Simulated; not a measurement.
# ScF3 (Pm-3m): a volume series of phonon spectra

Which modes of ScF3 drive its thermal expansion?

Measurements to reproduce:
- volume expansion coefficient -24 1e-6/K near room temperature (given in “Descriptors for thermal expansion in solids”, 2017, arXiv:1701.03966)

Calculated with an electronic-structure code; DFT LDA, scalar-relativistic, plane waves, PAW.

Experimental background.

For ScF3, cubic ReO3-type (undoped powder), “Negative thermal expansion and local lattice distortion in the (Sc1-xTix)F3 and related solid solutions” (2016, arxiv:1612.02755) gives, by synchrotron X-ray powder diffraction, structure refinement: lattice constant a (cubic lattice parameter a) 4.0115 ± 0.0001 Å [room-temperature value].

## (1) The starting structure

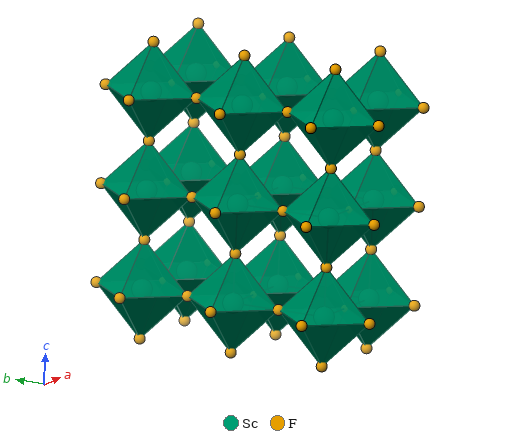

The cell as given, from a free direction (scandium teal, fluorine orange). 1×2×2 cells are drawn. Some periodic images of atoms are drawn too.

## (2) A first coarse run

Before spending time, one coarse run tells the gap and the pressure of the starting cell.

input.yaml reads:

```yaml
crystal:
  lattice:
    - [4.01245, 0.0, 0.0]
    - [0.0, 4.01245, 0.0]
    - [0.0, 0.0, 4.01245]
  atoms:
    - { symbol: Sc, position: [0.0, 0.0, 0.0] }
    - { symbol: F, position: [0.5, 0.0, 0.0] }
    - { symbol: F, position: [0.0, 0.5, 0.0] }
    - { symbol: F, position: [0.0, 0.0, 0.5] }
kpoints:
  mp_grid: { grid: [4, 4, 4] }
hamiltonian:
  xc: lda
scf:
  occupations: { method: gaussian, width: 0.1 }
output:
  forces: true
  stress: true
  eigenvalues: true
```

Run with:

```console
$ dft run input.yaml --threads 4 --pin off --max-ram 8192MiB --backend cpu --events-out ev --progress --plain --runs-dir out
```

Numbers of over 12 decimals in the logs are rounded to 6 here.

Log:

```text
Engine: dft, x86_64-unknown-linux-gnu
Pseudopotentials: kind: paw
Pseudopotential: Sc, paw, valence charge 11, recommended cutoff 420 eV (normal), Sc.paw
Pseudopotential: F, paw, valence charge 7, recommended cutoff 420 eV (normal), F.paw
Functional definition: SPW92
  exchange = slater_x
  correlation = pw_c
Crystal: 4 atoms, lattice volume = 64.599 Å³
Basis set: ecut = 420 eV, 1237 PW (Γ)
Bands: 20, of which v1, the nominal top of the filled ones, is band 16 counted from 1 (15 counted from 0)
Symmetry: 48 space group operations
Space group: Pm-3m (ITA 221), of the structure as read, at distance tolerance 4.0e-5 Å
k-points: 10 of 64
Non-local potential: Sc, projectors of the file, l = 0: 3, l = 1: 2, l = 2: 3, l = 3: 1
Non-local potential: F, projectors of the file, l = 0: 2, l = 1: 2, l = 2: 1
PAW form: soft (Blöchl's): semilocal exchange-correlation on the pseudo side does not see the compensation charge
PAW frozen core: Sc, regenerated for the run's functional, and the local potential with it (the file was generated under x = pbe(κ = 0.804, μ = 0.219515), c = pbe(β = 0.066725))
PAW frozen core: F, regenerated for the run's functional, and the local potential with it (the file was generated under x = pbe(κ = 0.804, μ = 0.219515), c = pbe(β = 0.066725))
PAW one-centre angular grid: Sc, 590 points (default); XC on 64 Gauss nodes
PAW one-centre angular grid: F, 110 points (default); XC on 64 Gauss nodes
Initial density: superposition of atomic densities (neutral atoms: chi_scale 0, normalization atom), corrected by the library's trained network
Initial wavefunctions: pseudopotential atomic-orbital guess
Functional: x = slater, c = lda
SCF iter   1: F=—  HF=-4477.825925 eV  |F-HF|=—  |Δ(HF+E_count)|=         —  Δρ=1.81e-2  dr2=1.52e-1  ethr=1.77e-3  ⟨swp⟩=5.3  Hψ=893  notcnv=0
preconditioner: auto → Resta (q_TF=auto, 2.427 Å⁻¹)  ε∞=3.2  [insulator: Δε(μ)=5.911 eV  Ē_g=16.905 eV  σ=0.100 eV  W_gap=1.00  n_scr=18 (ndim 8)  ℏωp=25.3 eV  f_vac=0.292  D(μ)=0.00/eV (n_scr^D=0)  ε∞_Penn≈3.2]
SCF iter   2: F=—  HF=-4477.787194 eV  |F-HF|=—  |Δ(HF+E_count)|=   3.87e-2  Δρ=5.91e-3  dr2=9.07e-3  ethr=4.75e-4  ⟨swp⟩=2.1  Hψ=408  notcnv=0
SCF iter   3: F=—  HF=-4477.784528 eV  |F-HF|=—  |Δ(HF+E_count)|=   2.67e-3  Δρ=1.90e-3  dr2=1.32e-3  ethr=2.83e-5  ⟨swp⟩=2.0  Hψ=329  notcnv=0
SCF iter   4: F=—  HF=-4477.784131 eV  |F-HF|=—  |Δ(HF+E_count)|=   3.98e-4  Δρ=3.16e-4  dr2=4.97e-5  ethr=4.13e-6  ⟨swp⟩=2.8  Hψ=353  notcnv=0
SCF iter   5: F=—  HF=-4477.784127 eV  |F-HF|=—  |Δ(HF+E_count)|=   4.03e-6  Δρ=3.88e-5  dr2=1.33e-6  ethr=1.55e-7  ⟨swp⟩=2.0  Hψ=296  notcnv=0
SCF iter   6: F=—  HF=-4477.784129 eV  |F-HF|=—  |Δ(HF+E_count)|=   1.75e-6  Δρ=1.14e-5  dr2=1.19e-7  ethr=3.13e-10  ⟨swp⟩=5.3  Hψ=839  notcnv=0
SCF iter   7: F=-4477.784129 eV  HF=-4477.784129 eV  |F-HF|=1.76e-8  |Δ(HF+E_count)|=   1.51e-7  Δρ=2.77e-6  dr2=6.09e-9  ethr=3.13e-10  ⟨swp⟩=4.8  Hψ=767  notcnv=0
SCF 1 converged in 7 iterations: F = -4477.784129 eV  dr2 = 6.09e-9
  greatest PAW one-centre occupation: 0.998 electrons in one spin orbital (limit 2), on the Sc atom at site 0 (counted from 0), in its partial waves of l = 0
SCF converged after 7 iterations
Free energy (F): -4477.784129 eV
Harris-Foulkes:  -4477.784129 eV  (|F-HF|=1.76e-8)
Internal energy: -4477.784129 eV  (E = F + TS)
E sigma→0 (E₀):  -4477.784129 eV
Fermi energy:    2.494723 eV
--- Per-component energies (eV) ---
  E_band       = -397.296233
  E_kinetic    = 876.693773
  E_local      = -3371.811273  (includes V_loc(G=0)·N_el)
  E_nonlocal   = 307.365773
  E_hartree    = 1268.729136
  E_xc         = -337.562263
  E_vxc        = -432.052143  (∫ρ·V_xc dr)
  E_paw        = -1470.584150  (= ΣΔE_a)
  E_vpaw       = -314.959725  (= ΣTr[D̂ρ^β])
  E_aug_tail   = 0.006134  (compensation charges beyond the density's cutoff)
  E_ewald      = -1751.265938
  E_core_change = 0.644678  (= ΣΔE_core)
  E_smearing   = -0.000000  (= −TS)
  E_closure    = 0.000000  (closes the sum)
  Σ components = -4477.784129   (vs F -4477.784129, Δ=0.00e0)
--- Forces (eV/Å), atoms counted from 1 ---
  atom   1  Sc    -0.00000000     0.00000000     0.00000000
  atom   2  F     -0.00000000    -0.00000000     0.00000000
  atom   3  F      0.00000000    -0.00000000    -0.00000000
  atom   4  F      0.00000000     0.00000000     0.00000000
  max |Σ_I F_I| component: 2.91e-29 eV/Å
--- Stress (GPa, compression-positive) ---
       -2.961260       0.000000       0.000000
       -0.000000      -2.961260       0.000000
        0.000000       0.000000      -2.961260
  P = ⅓ Tr σ = -2.9613 GPa (-29.613 kbar)
--- Band table (eV; the first three rows and the last of 10) ---
  k-point 0: bands = [... 12 lower, -1.1982, -1.1494, -1.1494, -1.1494, 5.6003, 5.6003, 5.6003, 7.0284]
  k-point 1: bands = [... 12 lower, -1.4551, -1.2624, -1.1626, -1.1626, 5.6207, 6.0596, 6.0596, 7.3820]
  k-point 2: bands = [... 12 lower, -1.7827, -1.3239, -1.1584, -1.1584, 5.6414, 6.5173, 6.5173, 7.3958]
  k-point 9: bands = [... 12 lower, -2.9099, -0.6118, -0.6118, -0.6118, 7.2476, 7.2476, 7.2476, 10.1810]
```

The job ended after 0.41 s (4 threads of Intel Xeon Platinum 8559C (Emerald Rapids), shared host; peak memory 0.35 GiB; 0.93 s of CPU time).

The column dr2 measures how far the density is from self-consistency, as an energy; F and HF (Harris–Foulkes) agree once it is small.

A gap read on the k-mesh alone can miss the band edges.

This step gave:

| Quantity | Value |
| --- | --- |
| pressure | -2.961 GPa |
| gap on the k-mesh | 6.212 eV |
| volume per atom | 16.15 Å³ |

The start is under -3.0 GPa at this level and looks like an insulator or semiconductor on this mesh.

## (3) Finding the static equilibrium

The vibrations must be taken about the equilibrium of this functional, not about the starting cell, so the structure is relaxed.

input.yaml, the sections that differ from step 2:

```yaml
kpoints:
  mp_grid: { grid: [6, 6, 6] }
scf:
  occupations: { method: gaussian, width: 0.02 }
output:
  forces: true
  stress: true
  eigenvalues: true
  write_density: true
  write_potential: true
  elf: true
  volumetric_format: npy
relax:
  adjacent_minimum: "off"
  f_tol: 0.005
  max_steps: 80
  cell: { stress_tol: 0.05 }
# crystal, hamiltonian: as in step 2
```

Log:

```text
[...]
Crystal: 4 atoms, lattice volume = 64.599 Å³
Basis set: ecut = 420 eV, 1237 PW (Γ)
Bands: 20, of which v1, the nominal top of the filled ones, is band 16 counted from 1 (15 counted from 0)
Symmetry: 48 space group operations
[...]
k-points: 20 of 216
[...]
SCF iter   1: F=—  HF=-4477.827580 eV  |F-HF|=—  |Δ(HF+E_count)|=         —  Δρ=1.81e-2  dr2=1.53e-1  ethr=1.77e-3  ⟨swp⟩=6.0  Hψ=1783  notcnv=0
[...]
SCF iter   7: F=-4477.785706 eV  HF=-4477.785706 eV  |F-HF|=2.13e-8  |Δ(HF+E_count)|=   1.40e-7  Δρ=2.97e-6  dr2=7.28e-9  ethr=3.13e-10  ⟨swp⟩=7.9  Hψ=2500  notcnv=0
SCF 1 converged in 7 iterations: F = -4477.785706 eV  dr2 = 7.28e-9
[...]
relax step   1: F+E_penalty+E_count = -4477.78570636 eV  Δ(F+E_penalty+E_count) = +0.000e0 eV  max|allowed force component| = 9.302e-30 eV/Å  Δτ_max = 0.0000 Å  P = -2.972 GPa  Ω = 64.599 Å³  (7 SCF iters, dr2 threshold 1.00e-7 eV, accepted)
Crystal: 4 atoms, lattice volume = 63.321 Å³
[...]
iter 1 solved again at ethr=9.99e-6 eV; its pass at ethr=3.10e-3 eV (dr2=3.20e-3 eV) is discarded
[...]
SCF iter   6: F=-4477.807194 eV  HF=-4477.807194 eV  |F-HF|=1.81e-7  |Δ(HF+E_count)|=   3.26e-6  Δρ=6.20e-6  dr2=4.06e-8  ethr=1.25e-9  ⟨swp⟩=9.3  Hψ=2711  notcnv=0
SCF 2 converged in 6 iterations: F = -4477.807194 eV  dr2 = 4.06e-8
relax step   2: F+E_penalty+E_count = -4477.80719445 eV  Δ(F+E_penalty+E_count) = -2.149e-2 eV  max|allowed force component| = 2.127e-29 eV/Å  Δτ_max = 0.0000 Å  P = -0.849 GPa  Ω = 63.321 Å³  energy of the carried Pulay correction = +6.110e-3 eV  (6 SCF iters, dr2 threshold 4.00e-7 eV, accepted)
Crystal: 4 atoms, lattice volume = 62.824 Å³
[...]
SCF iter   5: F=-4477.810881 eV  HF=-4477.810881 eV  |F-HF|=5.46e-7  |Δ(HF+E_count)|=   4.31e-7  Δρ=1.69e-5  dr2=2.98e-7  ethr=1.25e-9  ⟨swp⟩=6.0  Hψ=2538  notcnv=0
SCF 3 converged in 5 iterations: F = -4477.810881 eV  dr2 = 2.98e-7
relax step   3: F+E_penalty+E_count = -4477.81088110 eV  Δ(F+E_penalty+E_count) = -3.687e-3 eV  max|allowed force component| = 6.418e-30 eV/Å  Δτ_max = 0.0000 Å  P = +0.031 GPa  Ω = 62.824 Å³  energy of the carried Pulay correction = +8.518e-3 eV  (5 SCF iters, dr2 threshold 4.00e-7 eV, accepted)
[...]
relax step   4: F+E_penalty+E_count = -4477.80341943 eV  Δ(F+E_penalty+E_count) = +7.462e-3 eV  max|allowed force component| = 2.835e-29 eV/Å  Δτ_max = 0.0000 Å  P = -0.200 GPa  Ω = 62.824 Å³  stress off target by 2.00e-1 GPa  SCF on the basis re-selected at this cell (its energy is not comparable with the rows above)  (6 SCF iters)
[...]
relax step   5: F+E_penalty+E_count = -4477.80403391 eV  Δ(F+E_penalty+E_count) = -6.145e-4 eV  max|allowed force component| = 2.217e-29 eV/Å  Δτ_max = 0.0000 Å  P = -0.001 GPa  Ω = 62.712 Å³  energy of the carried Pulay correction = +5.442e-4 eV  (5 SCF iters, dr2 threshold 9.97e-8 eV, accepted)
[...]
SCF iter   1: F=—  HF=-4477.803719 eV  |F-HF|=—  |Δ(HF+E_count)|=         —  Δρ=1.53e-5  dr2=3.54e-8  ethr=1.82e-7  ⟨swp⟩=3.0  Hψ=2684  notcnv=0
eigensolver tolerance schedule: the retry pair's looser diagonalisation over-reported the residual by 1644.31 of it (diagonalisation noise at 0.11 of the residual, at the tolerance the schedule requests for it); recorded, not acted on — ethr = c·dr2/N_el stays at c = 1.0e-1
[...]
SCF iter   2: F=—  HF=-4477.803719 eV  |F-HF|=—  |Δ(HF+E_count)|=   1.07e-7  Δρ=6.38e-6  dr2=1.40e-8  ethr=1.11e-10  ⟨swp⟩=2.0  Hψ=700  notcnv=0
[...]
SCF iter   5: F=-4477.803719 eV  HF=-4477.803719 eV  |F-HF|=2.46e-11  |Δ(HF+E_count)|=  7.42e-10  Δρ=1.34e-7  dr2=1.65e-11  ethr=1.00e-12  ⟨swp⟩=4.0  Hψ=1835  notcnv=0
SCF 6 converged in 5 iterations: F = -4477.803719 eV  dr2 = 1.65e-11
relax step   6: F+E_penalty+E_count = -4477.80371928 eV  Δ(F+E_penalty+E_count) = +3.146e-4 eV  max|allowed force component| = 2.514e-29 eV/Å  Δτ_max = 0.0000 Å  P = -0.010 GPa  Ω = 62.712 Å³  stress off target by 1.02e-2 GPa  SCF on the basis re-selected at this cell (its energy is not comparable with the rows above)  (5 SCF iters)
[...]
SCF converged after 5 iterations
Free energy (F): -4477.803719 eV
[...]
Internal energy: -4477.803719 eV  (E = F + TS)
E sigma→0 (E₀):  -4477.803719 eV
Fermi energy:    2.802561 eV
[...]
--- Stress (GPa, compression-positive) ---
       -0.010182       0.000000       0.000000
        0.000000      -0.010182      -0.000000
        0.000000      -0.000000      -0.010182
  P = ⅓ Tr σ = -0.0102 GPa (-0.102 kbar)
--- Band table (eV; the first three rows and the last of 20) ---
  k-point 0: bands = [... 12 lower, -0.9950, -0.9208, -0.9208, -0.9208, 5.9839, 5.9839, 5.9839, 7.3316]
  k-point 1: bands = [... 12 lower, -1.1145, -1.0295, -0.9403, -0.9403, 5.9949, 6.2281, 6.2281, 7.6898]
  k-point 2: bands = [... 12 lower, -1.4098, -1.0955, -0.9401, -0.9401, 6.0172, 6.7138, 6.7138, 7.9034]
  k-point 19: bands = [... 12 lower, -2.7833, -0.3787, -0.3787, -0.3787, 7.7317, 7.7317, 7.7317, 10.7976]
--- Relaxed structure (4 steps of the walk, 4 accepted, 2 SCFs on fresh bases) ---
  F+E_penalty+E_count = -4477.80371928 eV   max|allowed force component| = 2.514e-29 eV/Å   (the final SCF, on the basis selected at the relaxed cell)
  cell:  # Å, volume = 62.7116 Å³
    - [3.972977, 0, 0]
    - [0, 3.972977, 0]
    - [0, 0, 3.972977]
  atoms:
    - { symbol: Sc, position: [0, 0, 0] }
    - { symbol: F, position: [0.500000, 0, 0] }
    - { symbol: F, position: [0, 0.500000, 0] }
    - { symbol: F, position: [0, 0, 0.500000] }
```

Wall time 2.1 s (4 threads); peak memory 0.41 GiB; 6.6 s of CPU time.

Step by step:

```tsv
step	energy less that of the first step (eV)	largest force component (eV/Å)	pressure (GPa)	volume (Å³)
1	0.0000	0.0000	-2.97	64.60
2	-0.0215	0.0000	-0.85	63.32
3	-0.0252	0.0000	0.03	62.82
4*	-0.0177	0.0000	-0.20	62.82
5	-0.0183	0.0000	0.00	62.71
6*	-0.0180	0.0000	-0.01	62.71
```

Relaxation steps marked * repeat the geometry before them on a plane-wave basis chosen anew for their cell, so energy and pressure can jump there.

The run keeps the 48 symmetry operations that it works with, so distortions that break them were not tested.

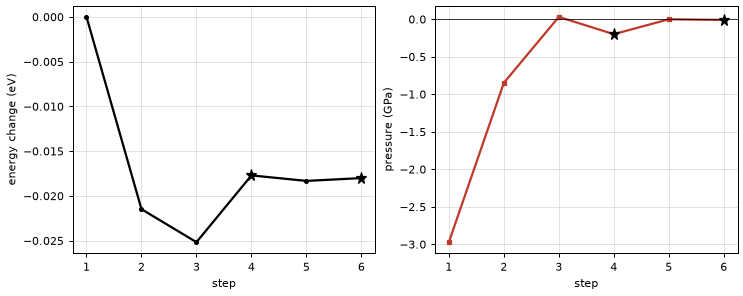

Energy and pressure along the relaxation. Stars mark steps on a basis chosen anew.

```tsv
conventional cell, symmetrised	before	after	change
a (Å)	4.012	3.973	-1.0 %
b (Å)	4.012	3.973	-1.0 %
c (Å)	4.012	3.973	-1.0 %
volume (Å³/atom)	16.15	15.68	-2.9 %
```

Final coordinates:

```xyz
4
Lattice="3.9730 0.0000 0.0000 0.0000 3.9730 0.0000 0.0000 0.0000 3.9730" Properties=species:S:1:pos:R:3 pbc="T T T"
Sc    0.0000    0.0000    0.0000
F     1.9865    0.0000    0.0000
F     0.0000    1.9865    0.0000
F     0.0000    0.0000    1.9865
```

This step gave:

```
pressure          : -0.01018 GPa
gap on the k-mesh : 6.363 eV
volume per atom   : 15.68 Å³
```

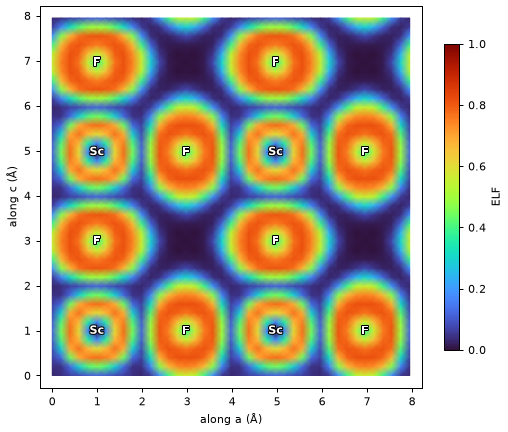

ELF in the ac plane at fractional y = 0.000, with atoms of Sc and F within 0.2 Å of it. It is the smooth field of the valence electrons, not physical close to the nuclei. The map starts off the cell's origin, so that atoms lie inside it.

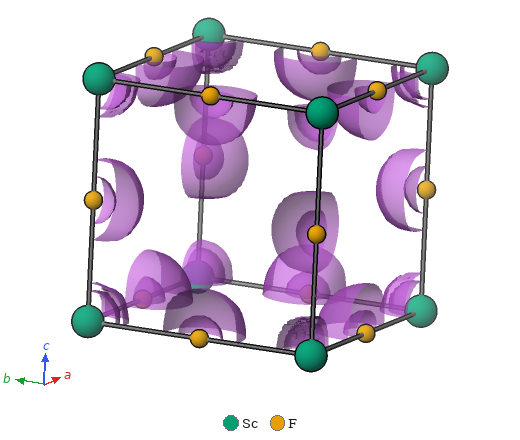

Surface of ELF = 0.74.

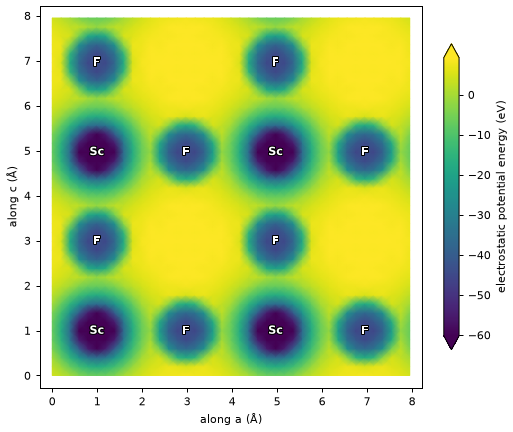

Electrostatic potential energy in the ac plane at fractional y = 0.000, with atoms of Sc and F within 0.2 Å of it. With pseudopotentials it is smooth inside the atoms' cores, unlike the true potential. The map starts off the cell's origin, so that atoms lie inside it.

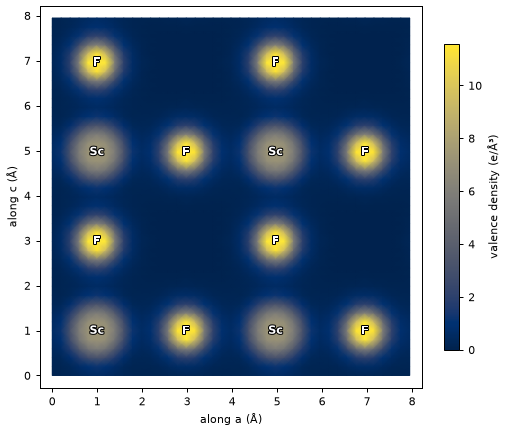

Valence density in the ac plane at fractional y = 0.000, with atoms of Sc and F within 0.2 Å of it. It is the smooth field of the valence electrons, not physical close to the nuclei. The map starts off the cell's origin, so that atoms lie inside it.

The relaxation ends with a pressure of -0.01 GPa.

(Part 1 of 3 ends here.)

[Logs are printed without paths, hosts, clocks, repeated set-up lines and the standing remarks that a program may print on its own settings, such as how far it seeks lower states.]

[Hosts, paths, dates, database ids (printed as entryN), source tags and the programs' standing remarks are cut or masked in the printed files.]

[A step with changed settings may run another functional than the one named; its input shows which.]

[Of the runs on displaced cells, only some may be shown.]
